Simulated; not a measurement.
# CH2 (triplet): correlated methods under varied settings at distance C1–H2 = 1.079 Å

What do other methods and options give for CH2 (triplet) at this geometry, and how long do they take?

The runs use an electronic-structure code, Gaussian basis; the settings change from run to run.

20 further runs of the same task are left out: 13 that didn't finish, 7 set aside as unsound or not needed.

## 1. The geometry

The geometry derives from a PBE0/def2-TZVP stationary point (not a proven minimum). One bond is set to the value named and the two fragments are kept rigid.

3 atoms, charge 0, spin multiplicity 3.

Atoms are counted from 1 here; the program's logs count them from 0.

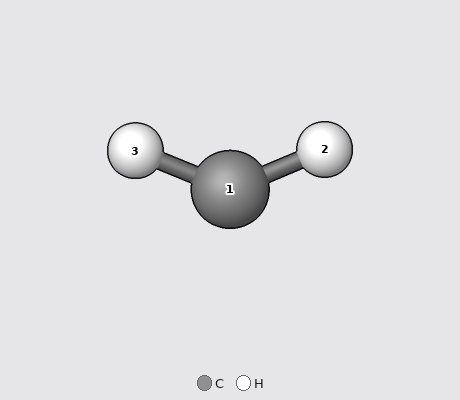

The structure; carbon grey, hydrogen white; atoms are numbered from 1 in the order of the file.

## 2. CCSDT/cc-pVDZ

The input, in.yaml:

```yaml
crystal:
  periodic: [false, false, false]
  atoms:
    - {symbol: C, position_ang: [0.000000, -0.059567, 0.000000]}
    - {symbol: H, position_ang: [0.000000, 0.354901, -0.996161]}
    - {symbol: H, position_ang: [0.000000, 0.354901, 0.996161]}
basis:
  gaussian: {orbitals: cc-pVDZ}
magnetization: {spin_polarized: true, initial_magnetization: 2}
hamiltonian: {xc: {name: PBE0}}
correlation: {method: ccsdt, electrons: valence, diis_vectors: 1}
output: {forces: true}
```

The run is started by

```sh
> dft run in.yaml --threads 1 --pin off --events-out ev --progress --plain --max-ram 2393MiB
```

Log, cut to the lines that bear on the results:

```text
Functional definition: PBE0
  name "PBE0"
  cite "Adamo & Barone, J. Chem. Phys. 110, 6158 (1999) doi:10.1063/1.478522"
  cite "Perdew, Burke & Ernzerhof, Phys. Rev. Lett. 77, 3865 (1996) doi:10.1103/PhysRevLett.77.3865"
  parent pbe
[...]
405 factors; integrals over basis functions are off by at most 1.9e-7 eV
[...]
mean field -1064.03115396 eV, -39.1024236818 hartree, gradient 1.5e-6 eV, S^2 2.006756; 0 other end points of the search recorded, 0 dependent functions left out
1 core orbitals not correlated: weight in the atoms' cores, before any rotation towards them, 1.000 or more for the frozen orbitals, at most 0.000 for the correlated occupied ones
reference -1059.17615199 eV, -38.9240056501 hartree; 4, 2 occupied and 19, 21 virtual orbitals, 405 factors
second order -2.58193970 eV of doubles, -0.04128682 eV of singles
cycle   1  -3.01442308 eV  change   -3.9e-1 eV  update   3.8e-2
[...]
cycle  16  -3.19191146 eV  change    5.5e-8 eV  update   3.4e-7
[...]
Total energy: -1062.36806344 eV, -39.0413062326 hartree
Atom 0 at     0.000000    -0.059567     0.000000 Å, force     0.000000    -0.612240     0.000000 eV/Å
Atom 1 at     0.000000     0.354901    -0.996161 Å, force    -0.000000     0.306120    -0.527705 eV/Å
Atom 2 at     0.000000     0.354901     0.996161 Å, force    -0.000000     0.306120     0.527705 eV/Å
Dipole moment:     0.000000     0.119693    -0.000000 e Å
```

Wall time 4 s (1 thread of Arm Neoverse V1, shared host).

From the report: ⟨S²⟩ of the determinant 2.007 (pure triplet: 2.00); correlation -3.1919 eV; T1 0.007; largest double amplitude 0.04. The orbitals are Kohn-Sham ones, so correlation energy and T1 don't compare with those on Hartree-Fock orbitals.

## 3. MP2 on UHF/cc-pVDZ

in.yaml, as its differences from that of step 2:

```diff
@@ -9,4 +9,3 @@
 magnetization: {spin_polarized: true, initial_magnetization: 2}
-hamiltonian: {xc: {name: PBE0}}
-correlation: {method: ccsdt, electrons: valence, diis_vectors: 1}
-output: {forces: true}
+correlation: {method: mp2, electrons: outside_noble_gas}
+scf: {lower_state_search: off}
```

The command is unchanged.

Log, cut to the lines that bear on the results:

```text
Functional definition: HF
  name "HF"
  cite "Fock, Z. Phys. 61, 126 (1930) doi:10.1007/BF01340294"
  parent pbe
[...]
219 factors; integrals over basis functions are off by at most 1.4e-3 eV
[...]
mean field -1059.24868521 eV, -38.9266711969 hartree, gradient 1.2e-6 eV, S^2 2.016202; 0 other end points of the search recorded, 0 dependent functions left out
1 core orbitals not correlated: weight in the atoms' cores, before any rotation towards them, 1.000 or more for the frozen orbitals, at most 0.000 for the correlated occupied ones
reference -1059.24868521 eV, -38.9266711969 hartree; 4, 2 occupied and 19, 21 virtual orbitals, 219 factors
second order -2.52603189 eV of doubles, -0.00000000 eV of singles
Total energy: -1061.77471711 eV, -39.0195011569 hartree
Checks for a lower state left out: stability, starts, cluster_reference, orbital_swaps, neighbouring_geometries, increment
```

It took 0.09 s on 1 thread of Arm Neoverse V1, shared host.

From the report: ⟨S²⟩ of the determinant 2.016 (pure triplet: 2.00).

## 4. NEVPT4(SD)(6,7)/cc-pVDZ

The input, in.yaml:

```yaml
crystal:
  periodic: [false, false, false]
  atoms:
    - {symbol: C, position_ang: [0.000000, -0.059567, 0.000000]}
    - {symbol: H, position_ang: [0.000000, 0.354901, -0.996161]}
    - {symbol: H, position_ang: [0.000000, 0.354901, 0.996161]}
basis:
  gaussian: {orbitals: cc-pVDZ}
magnetization: {spin_polarized: false, initial_magnetization: 2}
correlation: {method: fic_nevpt4_sd, electrons: all, active_space: {window: {electrons: 6, orbitals: 7}}}
scf: {lower_state_search: light}
```

The command is unchanged.

Log:

```text
Functional definition: HF
  name "HF"
  cite "Fock, Z. Phys. 61, 126 (1930) doi:10.1007/BF01340294"
  parent pbe
  exchange = exact_x
  correlation = 0
219 factors; integrals over basis functions are off by at most 1.4e-3 eV
mean field evaluation 1: about -1058.5167 eV, gradient 9.6e0 eV
mean field evaluation 2: about -1058.5166 eV, gradient 9.6e0 eV
mean field evaluation 4: about -1059.0975 eV, gradient 5.2e-1 eV
mean field evaluation 8: about -1059.1015 eV, gradient 4.0e-4 eV
mean field -1059.10145345 eV, -38.9212605294 hartree, gradient 1.5e-6 eV, S^2 2.000000; 0 other end points of the search recorded, 0 dependent functions left out
reference -1059.10145345 eV, -38.9212605294 hartree; 5, 3 occupied and 19, 21 virtual orbitals, 219 factors
state -1060.38291952 eV, -38.9683535389 hartree
state -1060.38291952 eV, -38.9683535389 hartree; corrected -1062.38788824 eV, -39.0420347804 hartree
Total energy: -1062.38788824 eV, -39.0420347804 hartree
```

Wall time 1.3 s (1 thread of Arm Neoverse V1, shared host).

From the report: 304 determinants; active occupations 1.98, 1.97, 1.00, 1.00, 0.03, 0.02, 0.00.

## 5. CCSDT(Q) on UHF/cc-pVDZ

The input, in.yaml:

```yaml
crystal:
  periodic: [false, false, false]
  atoms:
    - {symbol: C, position_ang: [0.000000, -0.059567, 0.000000]}
    - {symbol: H, position_ang: [0.000000, 0.354901, -0.996161]}
    - {symbol: H, position_ang: [0.000000, 0.354901, 0.996161]}
basis:
  gaussian: {orbitals: cc-pVDZ}
magnetization: {spin_polarized: true, initial_magnetization: 2}
correlation: {method: ccsdt_q, electrons: all}
```

Launched as before.

Log, cut to the lines that bear on the results:

```text
Functional definition: HF
  name "HF"
  cite "Fock, Z. Phys. 61, 126 (1930) doi:10.1007/BF01340294"
  parent pbe
[...]
405 factors; integrals over basis functions are off by at most 1.9e-7 eV
[...]
mean field -1059.24869288 eV, -38.9266714787 hartree, gradient 1.2e-6 eV, S^2 2.016202; 0 other end points of the search recorded, 0 dependent functions left out
reference -1059.24869288 eV, -38.9266714787 hartree; 5, 3 occupied and 19, 21 virtual orbitals, 405 factors
second order -2.58111081 eV of doubles, -0.00000000 eV of singles
cycle   1  -2.98791333 eV  change   -4.1e-1 eV  update   4.0e-2
[...]
cycle  13  -3.18426407 eV  change    4.6e-7 eV  update   1.5e-7
perturbative correction -0.00199999 eV, -0.0000734982 hartree
Total energy: -1062.43495694 eV, -39.0437645232 hartree
```

Run time: 3.4 s. Hardware: 1 thread of Arm Neoverse V1, shared host.

From the report: ⟨S²⟩ of the determinant 2.016 (pure triplet: 2.00); correlation -3.1863 eV; T1 0.008; largest double amplitude 0.04.

## 6. CCSDT(Q) on ROHF/cc-pVDZ

in.yaml, as its differences from that of step 5:

```diff
@@ -8,3 +8,5 @@
   gaussian: {orbitals: cc-pVDZ}
-magnetization: {spin_polarized: true, initial_magnetization: 2}
-correlation: {method: ccsdt_q, electrons: all}
+magnetization: {spin_polarized: false, initial_magnetization: 2}
+correlation: {method: ccsdt_q, electrons: outside_noble_gas}
+scf: {lower_state_search: full}
+output: {forces: true}
```

Launched as before.

Log, cut to the lines that bear on the results:

```text
Functional definition: HF
  name "HF"
  cite "Fock, Z. Phys. 61, 126 (1930) doi:10.1007/BF01340294"
  parent pbe
[...]
405 factors; integrals over basis functions are off by at most 1.9e-7 eV
[...]
mean field -1059.10146132 eV, -38.9212608186 hartree, gradient 1.5e-6 eV, S^2 2.000000; 4 other end points of the search recorded, 0 dependent functions left out
1 core orbitals not correlated: weight in the atoms' cores, before any rotation towards them, 1.000 or more for the frozen orbitals, at most 0.000 for the correlated occupied ones
reference -1059.10146132 eV, -38.9212608186 hartree; 4, 2 occupied and 19, 21 virtual orbitals, 405 factors
second order -2.58051405 eV of doubles, -0.07812514 eV of singles
cycle   1  -3.08471933 eV  change   -4.2e-1 eV  update   4.1e-2
[...]
cycle  13  -3.27799875 eV  change    3.3e-7 eV  update   1.3e-7
perturbative correction -0.00200428 eV, -0.0000736558 hartree
[...]
Total energy: -1062.38146434 eV, -39.0417987065 hartree
Atom 0 at     0.000000    -0.059567     0.000000 Å, force    -0.000000    -0.611095    -0.000000 eV/Å
Atom 1 at     0.000000     0.354901    -0.996161 Å, force    -0.000000     0.305548    -0.528146 eV/Å
Atom 2 at     0.000000     0.354901     0.996161 Å, force     0.000000     0.305548     0.528146 eV/Å
Dipole moment:     0.000000     0.119662     0.000000 e Å
```

Wall time 10 s (1 thread of Arm Neoverse V1, shared host).

From the report: correlation -3.2800 eV; T1 0.020; largest double amplitude 0.04.

## 7. All runs side by side

Where basis and cores are those of an earlier FCI/cc-pVDZ run (-1062.3815 eV), and the state is the same kind, the miss against it is given.

```
                           level         correlated  functions  energy (eV)  from FCI (meV)    time
CCSDT/cc-pVDZ (on PBE0 orbitals)            valence         24   -1062.3681            13.5     4 s
              MP2 on UHF/cc-pVDZ  outside noble gas         24   -1061.7747           606.8  0.09 s
         NEVPT4(SD)(6,7)/cc-pVDZ                all         24   -1062.3879                   1.3 s
         CCSDT(Q) on UHF/cc-pVDZ                all         24   -1062.4350                   3.4 s
        CCSDT(Q) on ROHF/cc-pVDZ  outside noble gas         24   -1062.3815             0.1    10 s
```

## 8. Summary of results

| quantity | value |
| --- | --- |
| runs | 5 |
| quickest | MP2 on UHF/cc-pVDZ, 0.09 s |
| slowest | CCSDT(Q) on ROHF/cc-pVDZ, 10 s |

In words: Total energies in different bases, with other cores or another treatment of relativity can't be set against each other. CCSDT(Q) on ROHF/cc-pVDZ took 111 times as long as MP2 on UHF/cc-pVDZ; the jobs differ in more than the method. Among the correlated runs with a miss given, it spans +0 to +607 meV. Cores frozen from Kohn-Sham orbitals shift the total energy.
